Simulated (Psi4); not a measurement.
# C5H6 (Cyclopropylacetylene) at B3LYP/def2-SVP

What is the energy change on altering one bond length of C5H6 (Cyclopropylacetylene) at B3LYP/def2-SVP? 

The results are computed with Psi4 1.11.

**Experimental background.**

From NIST CCCBDB, for the gas: dipole moment 0.89 D.

The results are compared with them further down.

**1. The system as given**

C5H6: 11 atoms, total charge 0, spin state singlet. SMILES: `C#CC1CC1`. The shape is that of a PBE0-D4/def2-TZVP optimisation.

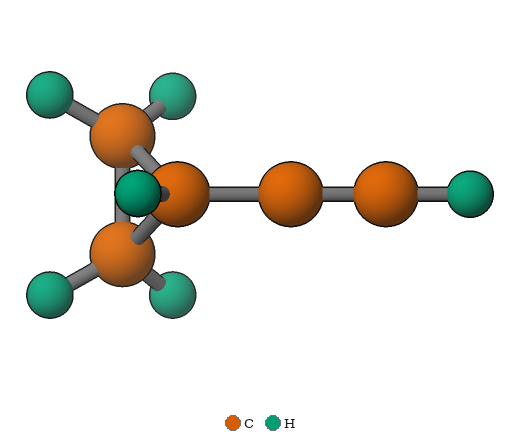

The structure, seen from a chosen angle (carbon orange, hydrogen teal).

**2. A single-point energy at B3LYP/def2-SVP**

c5h6.xyz

```xyz
11
C5H6
C     -0.880050     2.330670     0.192200
C     -0.254180     1.307990     0.273320
C      0.486500     0.087680     0.365950
C     -0.242610    -1.233110     0.349850
C      0.570800    -0.827780    -0.830320
H     -1.432660     3.237020     0.121880
H      1.369910     0.139390     0.993060
H      0.137270    -2.012830     0.997560
H     -1.320260    -1.192890     0.263260
H      1.516390    -1.325460    -1.003400
H      0.048890    -0.510660    -1.723360
```

c5h6_ase.py

```python
import numpy as np
from ase.calculators.psi4 import Psi4
from ase.io import read

atoms = read('c5h6.xyz')
calc = Psi4(atoms=atoms, method='b3lyp', basis='def2-SVP', memory='1600MB', num_threads=1, charge=0, multiplicity=1, label='calc')
calc.psi4.set_options({'puream': True, 'e_convergence': 1e-09, 'd_convergence': 1e-08, 'scf_type': 'pk', 'dft_radial_points': 99, 'dft_spherical_points': 590})
atoms.calc = calc

print(f'energy: {atoms.get_potential_energy():.6f} eV')
```

Command:

```sh
python c5h6_ase.py
```

calc.dat:

```text
[...]
  Running in c1 symmetry.
[...]
  Nuclear repulsion =  148.069334967839296
[...]
  Multiplicity = 1
[...]
  Nalpha       = 18
  Nbeta        = 18
[...]
    Number of basis functions: 100
[...]
   @RKS iter   1:  -193.52396517176834   -8.58046e-02   7.89902e-03 DIIS/ADIIS
[...]
   @RKS iter  11:  -193.89836686316954   -1.98952e-11   8.71477e-09 DIIS
[...]
    Orbital Energies [Eh]
    ---------------------
    Doubly Occupied:
       1A    -10.216336     2A    -10.199442     3A    -10.199301
       4A    -10.182815     5A    -10.174415     6A     -0.874243
       7A     -0.737672     8A     -0.633467     9A     -0.604956
      10A     -0.534479    11A     -0.506073    12A     -0.487857
      13A     -0.402341    14A     -0.377939    15A     -0.347574
      16A     -0.331898    17A     -0.269096    18A     -0.252381
[...]
  @RKS Final Energy:  -193.89836686316954
   => Energetics <=
    Nuclear Repulsion Energy =            148.0693349678392963
    One-Electron Energy =                -552.2209389928186738
    Two-Electron Energy =                 233.9623448286274083
    DFT Exchange-Correlation Energy =     -23.7091076668175340
    Empirical Dispersion Energy =           0.0000000000000000
    VV10 Nonlocal Energy =                  0.0000000000000000
    Total Energy =                       -193.8983668631695423
[...]
 Multipole Moments:
 ------------------------------------------------------------------------------------
     Multipole            Electronic (a.u.)      Nuclear  (a.u.)        Total (a.u.)
 ------------------------------------------------------------------------------------
 L = 1.  Multiply by 2.5417464519 to convert [e a0] to [Debye]
 Dipole X            :         -0.4794994            0.5986921            0.1191927
 Dipole Y            :          2.7922750           -3.1203803           -0.3281053
 Dipole Z            :          0.6273014           -0.6576358           -0.0303343
 Magnitude           :                                                    0.3504000
[...]
```

Standard output:

```text
energy: -5276.243310 eV
```

Wall time 35 s (1 thread of Intel Xeon Platinum 8259CL at 2.50GHz (Skylake/Cascade Lake), shared host); peak memory 0.81 GiB.

**3. The distorted shape: energy and forces at B3LYP/def2-SVP**

c5h6.xyz

```xyz
11
C5H6
C     -1.472590     3.306911     0.118097
C     -0.846720     2.284231     0.199217
C      0.486500     0.087680     0.365950
C     -0.242610    -1.233110     0.349850
C      0.570800    -0.827780    -0.830320
H     -2.025200     4.213261     0.047777
H      1.369910     0.139390     0.993060
H      0.137270    -2.012830     0.997560
H     -1.320260    -1.192890     0.263260
H      1.516390    -1.325460    -1.003400
H      0.048890    -0.510660    -1.723360
```

job.py

```python
import psi4

psi4.set_memory('1600 MB')
psi4.set_num_threads(1)
psi4.set_output_file('run.log', False)

with open('c5h6.xyz') as f:
    atoms = ''.join(f.readlines()[2:])
geom = psi4.geometry('0 1\n' + atoms + 'symmetry c1\nno_reorient\nno_com')

options = {'basis': 'def2-SVP', 'puream': True, 'e_convergence': 1e-09, 'd_convergence': 1e-08, 'scf_type': 'pk', 'dft_radial_points': 99, 'dft_spherical_points': 590}
psi4.set_options(options)

E = psi4.gradient("B3LYP")
print('gradient / Eh bohr^-1')
print(E.np.round(6))
for k, v in sorted(psi4.core.scalar_variables().items()):
    print(f'{k:45s} {v:18.10f}')
```

Command:

```sh
python job.py
```

run.log:

```text
[...]
  Running in c1 symmetry.
[...]
  Nuclear repulsion =  130.281265405616665
[...]
  Multiplicity = 1
[...]
  Nalpha       = 18
  Nbeta        = 18
[...]
    Number of basis functions: 100
[...]
   @RKS iter   1:  -193.32288598717670   -4.40465e-01   8.19465e-03 ADIIS/DIIS
[...]
   @RKS iter  12:  -193.72316788469243   -4.78622e-11   8.40344e-09 DIIS
[...]
    Orbital Energies [Eh]
    ---------------------
    Doubly Occupied:
       1A    -10.286880     2A    -10.227336     3A    -10.227223
       4A    -10.183747     5A    -10.156507     6A     -0.889386
       7A     -0.703052     8A     -0.627771     9A     -0.607993
      10A     -0.525575    11A     -0.504054    12A     -0.483478
      13A     -0.399386    14A     -0.355540    15A     -0.338043
      16A     -0.302454    17A     -0.257694    18A     -0.257100
[...]
  @RKS Final Energy:  -193.72316788469243
   => Energetics <=
    Nuclear Repulsion Energy =            130.2812654056166650
    One-Electron Energy =                -516.4102109450966509
    Two-Electron Energy =                 215.9376766653385005
    DFT Exchange-Correlation Energy =     -23.5318990105509016
    Empirical Dispersion Energy =           0.0000000000000000
    VV10 Nonlocal Energy =                  0.0000000000000000
    Total Energy =                       -193.7231678846924297
[...]
 Multipole Moments:
 ------------------------------------------------------------------------------------
     Multipole            Electronic (a.u.)      Nuclear  (a.u.)        Total (a.u.)
 ------------------------------------------------------------------------------------
 L = 1.  Multiply by 2.5417464519 to convert [e a0] to [Debye]
 Dipole X            :         18.1034304          -17.5758136            0.5276168
 Dipole Y            :        -41.0432626           39.7190253           -1.3242373
 Dipole Z            :         -1.5861825            1.4960225           -0.0901600
 Magnitude           :                                                    1.4283252
[...]
  -Total Gradient:
     Atom            X                  Y                   Z
    ------   -----------------  -----------------  -----------------
       1        0.011902413980    -0.019658742461     0.001463898107
       2       -0.050209551211     0.081568698755    -0.006691436635
       3        0.018655446730     0.008264498565     0.015737862897
       4        0.008318428487    -0.022791092005    -0.007823003336
       5        0.003334117430    -0.025263958816    -0.000632840783
       6        0.004577436499    -0.007263961892     0.000672544559
       7       -0.000001331215    -0.023519604195    -0.008046233037
       8       -0.000885047041     0.004314823050    -0.009267919803
       9        0.008571966769     0.002987314438     0.003269056955
      10       -0.009652046867    -0.000031817684     0.003460725869
      11        0.005388051955     0.001393220450     0.007857043816
[...]
```

On the terminal:

```text
gradient / Eh bohr^-1
[[ 1.1902e-02 -1.9659e-02  1.4640e-03]
 [-5.0210e-02  8.1569e-02 -6.6910e-03]
 [ 1.8655e-02  8.2640e-03  1.5738e-02]
 [ 8.3180e-03 -2.2791e-02 -7.8230e-03]
 [ 3.3340e-03 -2.5264e-02 -6.3300e-04]
 [ 4.5770e-03 -7.2640e-03  6.7300e-04]
 [-1.0000e-06 -2.3520e-02 -8.0460e-03]
 [-8.8500e-04  4.3150e-03 -9.2680e-03]
 [ 8.5720e-03  2.9870e-03  3.2690e-03]
 [-9.6520e-03 -3.2000e-05  3.4610e-03]
 [ 5.3880e-03  1.3930e-03  7.8570e-03]]
CURRENT ENERGY                                   -193.7231678847
CURRENT REFERENCE ENERGY                         -193.7231678847
DD SOLVATION ENERGY                                 0.0000000000
DFT FUNCTIONAL TOTAL ENERGY                      -193.7231678847
DFT TOTAL ENERGY                                 -193.7231678847
DFT VV10 ENERGY                                     0.0000000000
DFT XC ENERGY                                     -23.5318990106
GRID ELECTRONS ALPHA                               18.0000006815
GRID ELECTRONS BETA                                18.0000006815
GRID ELECTRONS TOTAL                               36.0000013630
NUCLEAR REPULSION ENERGY                          130.2812654056
ONE-ELECTRON ENERGY                              -516.4102109451
PCM POLARIZATION ENERGY                             0.0000000000
PE ENERGY                                           0.0000000000
SCF ITERATION ENERGY                             -193.7231678847
SCF ITERATIONS                                     12.0000000000
SCF TOTAL ENERGY                                 -193.7231678847
TWO-ELECTRON ENERGY                               215.9376766653
XC GRID RADIAL POINTS                              99.0000000000
XC GRID SPHERICAL POINTS                          590.0000000000
XC GRID TOTAL POINTS                           605556.0000000000
```

It took 45 s on 1 thread of Intel Xeon Platinum 8259CL at 2.50GHz (Skylake/Cascade Lake), shared host; peak memory 0.77 GiB.

**4. Summary of results**

At B3LYP/def2-SVP:

```
                                                         quantity          value
                                        first shape: total energy  -193.89837 Eh
                                       first shape: dipole moment         0.89 D
                                         first shape: HOMO energy       -6.87 eV
                                         first shape: LUMO energy        0.97 eV
                                       first shape: HOMO–LUMO gap        7.84 eV
                                    distorted shape: total energy  -193.72317 Eh
                                   distorted shape: dipole moment         3.63 D
                                     distorted shape: HOMO energy       -7.00 eV
                                     distorted shape: LUMO energy       -3.53 eV
                                   distorted shape: HOMO–LUMO gap        3.47 eV
                        distorted shape: largest force on an atom     4.937 eV/Å
energy change with the C2–C3 bond stretched from 1.431 to 2.575 Å       4.767 eV
```

What this shows: One bond (distorted shape) is far stretched, which a spin-restricted single reference describes badly; a broken-symmetry solution may lie lower. With the C2–C3 bond stretched from 1.431 to 2.575 Å the energy rises by 4.77 eV (460 kJ/mol). The first shape isn't relaxed at this level, so the change isn't measured from a minimum. A restricted reference can't describe the breaking bond well at this length. The measured dipole moment is 0.89 D (NIST CCCBDB); the computed value is within 0.01 D.
